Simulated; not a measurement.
**Single-point calculation of MoS$_{2}$**

System: MoS$_{2}$ (3 atoms in the cell).
Method: DFT, PBEsol, all-electron LAPW, Dirac equation with spin-orbit coupling; levels at fixed fractional wave vectors of a strained or displaced cell.

The structure derives from an entry of the Crystallography Open Database. It belongs to a series of runs on one base structure; here: under 4 GPa.

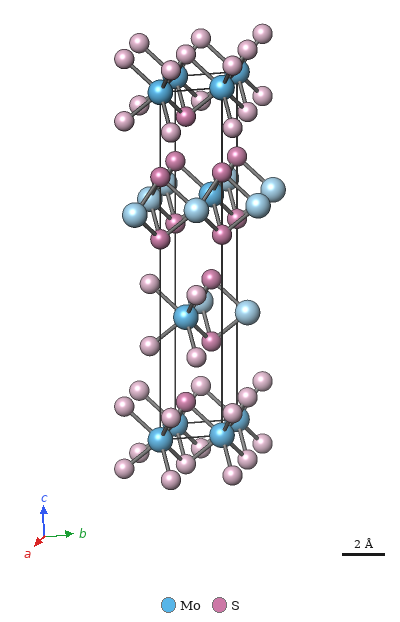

The structure (ball-and-stick view of the cell 3 times as large as that of the calculation, set on its symmetry axes, seen slightly off an axis; neighbours outside the cell are drawn fainter).

The input:
```yaml
crystal:
  lattice:
    - [1.55794224152, 0.89947837252, 5.80827912992]
    - [-1.55794224152, 0.89947837252, 5.80827912992]
    - [0.0, -1.79895674505, 5.80827912992]
  atoms:
    - { symbol: Mo, position: [6.4017087e-05, 6.4017087e-05, 6.4017087e-05] }
    - { symbol: S, position: [0.243981686463, 0.243981686463, 0.243981686463] }
    - { symbol: S, position: [0.42295429645, 0.42295429645, 0.42295429645] }
kpoints:
  mp_grid: { grid: [8, 8, 8] }
scf:
  occupations: { method: fixed }
  convergence: { dr2_threshold: 1.0e-10 }
hamiltonian:
  xc: pbesol
  pseudopotentials: { kind: all_electron, lapw: { basis_error: 0.0005 } }
magnetization:
  noncollinear: true
  spin_orbit: true
output:
  forces: true
  stress: true
  eigenstates:
    kpoints:
      - [0.0, 0.0, 0.0]
      - [-1.0e-09, -0.180140505, 0.180140503]
      - [-0.180140505, -1.0e-09, 0.180140503]
      - [-0.180140505, 0.180140503, -1.0e-09]
      - [0.5, 0.5, 0.5]
      - [0.0, 0.0, 0.5]
      - [0.0, 0.5, 0.0]
      - [0.5, 0.0, 0.0]
      - [0.5, 0.0, 0.5]
      - [0.5, 0.5, 0.0]
      - [0.0, 0.5, 0.5]
  eigenvalues: true
```

Run as:
```bash
dft run input.yaml --threads 1 --pin off --max-ram 3072MiB --backend cpu --events-out ev --progress --plain --runs-dir out
```

What the program printed:
```
LAPW: plane waves up to 8.728 Å⁻¹, error target 5.0e-4 eV per atom; Dirac's equation on spinors; S in spheres of 1.063 Å, 14 of its electrons in bands; Mo in spheres of 1.317 Å, 30 of its electrons in bands (how accurate: hamiltonian.pseudopotentials.lapw.basis_error, Limitations)
Engine: dft, x86_64-unknown-linux-gnu
Pseudopotentials: kind: all_electron
Pseudopotential: Mo, LAPW, valence charge 30, lapw/all_electron/dirac/gaussian/Mo, Dirac's equation, gaussian nucleus
Pseudopotential: S, LAPW, valence charge 14, lapw/all_electron/dirac/gaussian/S, Dirac's equation, gaussian nucleus
Functional definition: PBEsol
  exchange = pbesol_x
  correlation = pbesol_c
davidson cushion auto → on  (no smearing: the cushion is to keep the highest requested band from converging to the state above it; pin scf.eigensolver.cushion to override)
non-collinear run that drives no moment, with spin-orbit: no starting moment large enough to seed its density (crystal.atoms[].spin), no starting occupations that ask for one, no magnetisation constraint and no magnetic field, so the semilocal B_xc is pinned to zero
Crystal: 3 atoms, lattice volume = 48.836 Å³
Basis set: ecut = 290.2496060478951 eV, 575 PW (Γ), FFT grids on a1−a3, a2−a3, a3, exchange–correlation at level 2
Bands: 70, of which v1, the nominal top of the filled ones, is band 58 counted from 1 (57 counted from 0)
Symmetry: 6 space group operations + 6 with time reversal
Magnetic group: BNS 160.66 (UNI 1296), of the structure as read, at distance tolerance 3.7e-5 Å
k-points: 65 of 512 (time reversal used)
Non-local potential: Mo, projectors of the file, none
Non-local potential: S, projectors of the file, none
Initial density: superposition of atomic densities (chi_scale 0.1, normalization cell, long waves kept (reshape's long-wave potential 0.12 eV rms))
Initial wavefunctions: plane waves of lowest kinetic energy (no species holds an atomic orbital)
Functional: x = pbesol(κ = 0.804, μ = 0.12345679012345678), c = pbesol(β = 0.046)
iter 1 solved again at ethr=4.49e-3 eV; its pass at ethr=1.00e-1 eV (dr2=2.60e0 eV) is discarded
SCF iter   1: F=—  HF=-131830.473908 eV  |F-HF|=—  |Δ(HF+E_count)|=         —  Δρ=6.49e-2  dr2=2.61e0  dr2_m=0.00e0 (ungated)  ethr=4.49e-3  |M|=0.00e0 ∫|m|=0.00e0 μB  β_m=0.30  ⟨swp⟩=2.0  Hψ=29825  notcnv=0
preconditioner: auto → Resta (q_TF=auto, 2.808 Å⁻¹)  ε∞=5.6  [insulator: Δε(μ)=0.649 eV  Ē_g=10.565 eV  n_scr=22 (ndim 8)  ℏωp=22.5 eV  f_vac=0.023  ε∞_Penn≈5.6]
spin=Noncollinear: Resta preconditioning applied to the charge; magnetization (m_x, m_y, m_z) channels mix plain (no charge-response kernel on spin).
SCF iter   2: F=—  HF=-131829.378735 eV  |F-HF|=—  |Δ(HF+E_count)|=    1.10e0  Δρ=2.74e-2  dr2=6.41e-1  dr2_m=0.00e0 (ungated)  ethr=4.49e-3  |M|=0.00e0 ∫|m|=0.00e0 μB  β_m=0.32  ⟨swp⟩=2.2  Hψ=13151  notcnv=0
SCF iter   3: F=—  HF=-131829.277014 eV  |F-HF|=—  |Δ(HF+E_count)|=   1.02e-1  Δρ=1.97e-2  dr2=3.48e-1  dr2_m=0.00e0 (ungated)  ethr=1.10e-3  |M|=0.00e0 ∫|m|=0.00e0 μB  β_m=0.66  ⟨swp⟩=2.0  Hψ=13511  notcnv=0
iter 4 solved again at ethr=2.08e-5 eV; its pass at ethr=6.00e-4 eV (dr2=1.21e-2 eV) is discarded
SCF iter   4: F=—  HF=-131829.183588 eV  |F-HF|=—  |Δ(HF+E_count)|=         —  Δρ=4.18e-3  dr2=1.21e-2  dr2_m=0.00e0 (ungated)  ethr=2.08e-5  |M|=0.00e0 ∫|m|=0.00e0 μB  β_m=0.81  ⟨swp⟩=2.0  Hψ=23126  notcnv=0
the basis was enlarged: its passes take 21.1 MiB over the memory plan, 1 of 1 planned eigensolver slots
SCF iter   5: F=—  HF=-131829.182954 eV  |F-HF|=—  |Δ(HF+E_count)|=   6.34e-4  Δρ=9.49e-4  dr2=5.53e-4  dr2_m=0.00e0 (ungated)  ethr=2.08e-5  |M|=0.00e0 ∫|m|=0.00e0 μB  β_m=0.90  ⟨swp⟩=2.0  Hψ=13520  notcnv=0
SCF iter   6: F=—  HF=-131829.183167 eV  |F-HF|=—  |Δ(HF+E_count)|=   2.13e-4  Δρ=2.77e-4  dr2=5.83e-5  dr2_m=0.00e0 (ungated)  ethr=9.54e-7  |M|=0.00e0 ∫|m|=0.00e0 μB  β_m=0.95  ⟨swp⟩=3.0  Hψ=13933  notcnv=0
SCF iter   7: F=—  HF=-131829.183194 eV  |F-HF|=—  |Δ(HF+E_count)|=   2.69e-5  Δρ=9.21e-5  dr2=7.29e-6  dr2_m=0.00e0 (ungated)  ethr=1.01e-7  |M|=0.00e0 ∫|m|=0.00e0 μB  β_m=0.92  ⟨swp⟩=3.2  Hψ=14761  notcnv=0
SCF iter   8: F=—  HF=-131829.183194 eV  |F-HF|=—  |Δ(HF+E_count)|=   1.02e-7  Δρ=2.92e-5  dr2=8.03e-7  dr2_m=0.00e0 (ungated)  ethr=1.26e-8  |M|=0.00e0 ∫|m|=0.00e0 μB  β_m=0.88  ⟨swp⟩=3.0  Hψ=14347  notcnv=0
SCF iter   9: F=—  HF=-131829.183194 eV  |F-HF|=—  |Δ(HF+E_count)|=   4.06e-7  Δρ=1.44e-5  dr2=1.97e-7  dr2_m=0.00e0 (ungated)  ethr=1.38e-9  |M|=0.00e0 ∫|m|=0.00e0 μB  β_m=0.88  ⟨swp⟩=3.1  Hψ=14886  notcnv=0
SCF iter  10: F=—  HF=-131829.183194 eV  |F-HF|=—  |Δ(HF+E_count)|=   7.57e-8  Δρ=2.64e-6  dr2=4.58e-9  dr2_m=0.00e0 (ungated)  ethr=3.39e-10  |M|=0.00e0 ∫|m|=0.00e0 μB  β_m=0.84  ⟨swp⟩=3.2  Hψ=14744  notcnv=0
SCF iter  11: F=—  HF=-131829.183194 eV  |F-HF|=—  |Δ(HF+E_count)|=   3.55e-9  Δρ=9.45e-7  dr2=5.00e-10  dr2_m=0.00e0 (ungated)  ethr=1.86e-11 (applied; sched 7.90e-12)  |M|=0.00e0 ∫|m|=0.00e0 μB  β_m=0.82  ⟨swp⟩=3.0  Hψ=14258  notcnv=0
SCF iter  12: F=-131829.183194 eV  HF=-131829.183194 eV  |F-HF|=1.46e-10  |Δ(HF+E_count)|=  4.66e-10  Δρ=3.63e-7  dr2=6.70e-11  dr2_m=0.00e0 (ungated)  ethr=1.73e-11 (applied; sched 1.00e-12)  |M|=0.00e0 ∫|m|=0.00e0 μB  ⟨swp⟩=2.0  Hψ=13520  notcnv=0
SCF 1 converged in 12 iterations: F = -131829.183194 eV  dr2 = 6.70e-11
```

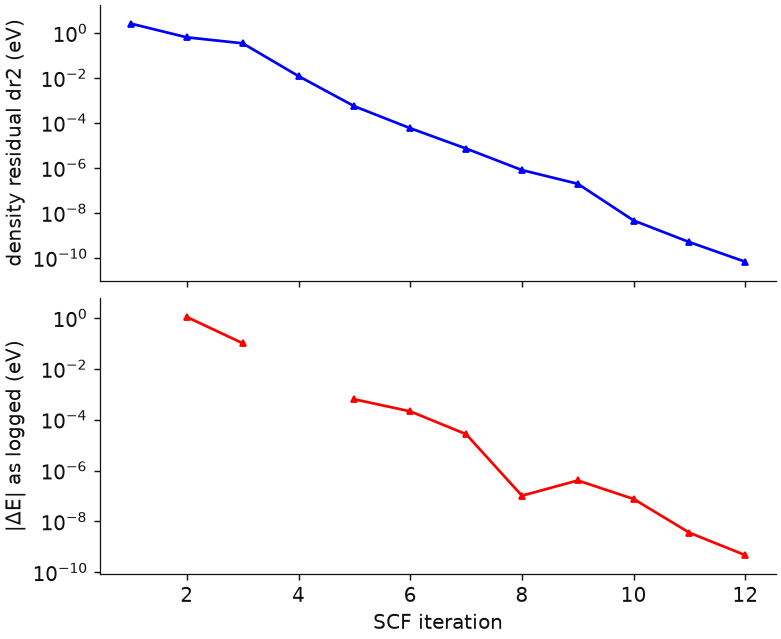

Convergence of the self-consistent field: density residual dr2 and size of the energy change against the SCF iteration. The residual falls at every step.

```
NSCF: frozen V_eff on 11 k-points
SCF converged after 12 iterations
Magnetization: |M| = 0.0000 μB,  M = (+0.0000, +0.0000, +0.0000) μB
Absolute magnetization: 0.0000 μB (∫|m|)
  site 0: m = (+0.0000, +0.0000, +0.0000) μB, |m| = 0.0000 μB  (R = 1.32 Å)
  site 1: m = (+0.0000, +0.0000, +0.0000) μB, |m| = 0.0000 μB  (R = 1.06 Å)
  site 2: m = (+0.0000, +0.0000, +0.0000) μB, |m| = 0.0000 μB  (R = 1.06 Å)
Free energy (F): -131829.183194 eV
Harris-Foulkes:  -131829.183194 eV  (|F-HF|=1.46e-10)
Internal energy: -131829.183194 eV  (E = F + TS)
E sigma→0 (E₀):  -131829.183194 eV
Fermi energy:    14.105968 eV
--- Per-component energies (eV) ---
  E_band       = -6706.664731
  E_kinetic    = 135975.675259
  E_xc         = -4675.360368
  E_electrostatic = -263129.498085  (all electrons and nuclei)
  E_smearing   = -0.000000  (= −TS)
  E_closure    = 0.000000  (closes the sum)
  E_atoms      = -131805.833233  (free atoms, spherical and without spin; not in F)
  Σ components = -131829.183194   (vs F -131829.183194, Δ=0.00e0)
  Basis errors (estimates in eV, not in F): energy 2.5e-4 per atom: plane waves 2.2e-4 (1.2e-4 summed), levels above the bands 0.0e0, relativity 1.8e-8, radial functions 2.2e-5, core shells 4.7e-7; eigenvalues (radial functions only) 4.5e-7; not estimated: angular momenta, meshes, grids; target (lapw.basis_error) 5.0e-4; muffin-tin radii S 1.063 Å, Mo 1.317 Å
--- Forces (eV/Å), atoms counted from 1 ---
  atom   1  Mo    -0.00000000     0.00000000    -0.00008796
  atom   2  S     -0.00000000     0.00000000    -0.00127942
  atom   3  S      0.00000000    -0.00000000     0.00136713
  max |Σ_I F_I| component: 2.53e-7 eV/Å
--- Stress (GPa, compression-positive) ---
        4.027329       0.000000      -0.000000
        0.000000       4.027329       0.000000
       -0.000000       0.000000       4.023236
  P = ⅓ Tr σ = 4.0260 GPa (40.260 kbar)
--- Band table (eV; the first three rows and the last of 65) ---
  k-point 0: bands = ["-374.0772", "-374.0772", "-356.5480", "-356.5480", "-356.5343", "-356.5343", "-206.2101", "-206.2101", "-206.1969", "-206.1969", "-202.8882", "-202.8882", "-202.8858", "-202.8858", "-202.8704", "-202.8704", "-191.7276", "-191.7276", "-191.7163", "-191.7163", "-137.6275", "-137.6275", "-137.6161", "-137.6161", "-136.3820", "-136.3820", "-136.3720", "-136.3720", "-136.3540", "-136.3540", "-136.3410", "-136.3410", "-47.5173", "-47.5173", "-23.2838", "-23.2838", "-20.8694", "-20.8694", "-20.6591", "-20.6591", "-1.5397", "-1.5397", "0.5332", "0.5332", "6.3911", "6.3911", "10.4820", "10.4820", "10.5527", "10.5527", "11.5961", "11.5961", "11.6852", "11.6852", "12.4338", "12.4338", "13.1451", "13.1451", "15.8898", "15.8898", "15.9718", "15.9718", "16.4670", "16.4670", "16.4725", "16.4725", "19.5695", "19.5695", "21.7127", "21.7127"]
  k-point 1: bands = ["-374.0772", "-374.0772", "-356.5480", "-356.5480", "-356.5343", "-356.5343", "-206.2101", "-206.2101", "-206.1969", "-206.1969", "-202.8882", "-202.8882", "-202.8858", "-202.8858", "-202.8704", "-202.8704", "-191.7276", "-191.7276", "-191.7163", "-191.7163", "-137.6275", "-137.6275", "-137.6161", "-137.6161", "-136.3820", "-136.3820", "-136.3721", "-136.3721", "-136.3540", "-136.3540", "-136.3410", "-136.3410", "-47.5099", "-47.5099", "-23.3022", "-23.3021", "-20.8791", "-20.8790", "-20.7041", "-20.7041", "-1.2795", "-1.2794", "0.5999", "0.6000", "6.6882", "6.6888", "10.0026", "10.0047", "10.7813", "10.7831", "10.9198", "10.9268", "11.2608", "11.2629", "12.4347", "12.4413", "13.1181", "13.1201", "15.6898", "15.6992", "15.9740", "15.9874", "16.1518", "16.1938", "16.3479", "16.3883", "20.6254", "20.6259", "22.4430", "22.4658"]
  k-point 2: bands = ["-374.0772", "-374.0772", "-356.5480", "-356.5480", "-356.5343", "-356.5343", "-206.2101", "-206.2101", "-206.1969", "-206.1969", "-202.8882", "-202.8882", "-202.8858", "-202.8858", "-202.8704", "-202.8704", "-191.7276", "-191.7276", "-191.7163", "-191.7163", "-137.6275", "-137.6275", "-137.6161", "-137.6161", "-136.3820", "-136.3820", "-136.3721", "-136.3721", "-136.3540", "-136.3540", "-136.3410", "-136.3410", "-47.4920", "-47.4920", "-23.3493", "-23.3492", "-20.9251", "-20.9249", "-20.7839", "-20.7838", "-0.5805", "-0.5793", "0.7791", "0.7812", "7.2528", "7.2556", "9.0768", "9.0940", "9.7250", "9.7502", "10.5435", "10.5448", "11.4620", "11.4644", "12.1461", "12.1645", "12.3606", "12.3636", "15.0483", "15.0665", "15.7939", "15.8012", "16.6924", "16.6929", "16.8893", "16.8994", "21.2378", "21.2457", "21.9782", "22.0026"]
  k-point 64: bands = ["-374.0772", "-374.0772", "-356.5480", "-356.5480", "-356.5343", "-356.5343", "-206.2101", "-206.2101", "-206.1969", "-206.1969", "-202.8882", "-202.8882", "-202.8858", "-202.8858", "-202.8704", "-202.8704", "-191.7276", "-191.7276", "-191.7163", "-191.7163", "-137.6275", "-137.6275", "-137.6161", "-137.6161", "-136.3820", "-136.3820", "-136.3720", "-136.3720", "-136.3540", "-136.3540", "-136.3410", "-136.3410", "-47.5173", "-47.5173", "-23.2839", "-23.2839", "-20.8696", "-20.8696", "-20.6591", "-20.6591", "-0.9938", "-0.9938", "-0.3467", "-0.3467", "8.0029", "8.0029", "9.8333", "9.8333", "10.4497", "10.4497", "10.5198", "10.5198", "11.6666", "11.6666", "11.7516", "11.7516", "14.1060", "14.1060", "16.0786", "16.0786", "16.1122", "16.1122", "16.1963", "16.1963", "16.2474", "16.2474", "19.5737", "19.5737", "22.6218", "22.6218"]
```

Key numbers:

- outcome: converged
- space group (tolerance 0.01 Å): R3m (160)
- electrons in bands (core shells apart): 58
- free energy: −131829.1832 eV
- Fermi energy: 14.106 eV
- gap on the k-point mesh: 0.64 eV
- net moment of the cell: 0.00 μB
- integrated absolute moment: 0.00 μB
- pressure: 4.03 GPa
- largest force (length of the vector): 0.001 eV/Å
- hardware: 1 thread of Intel Xeon (Granite Rapids), 64 GiB of memory available, shared host
- wall time: 3.7 min
- peak memory: 0.97 GiB
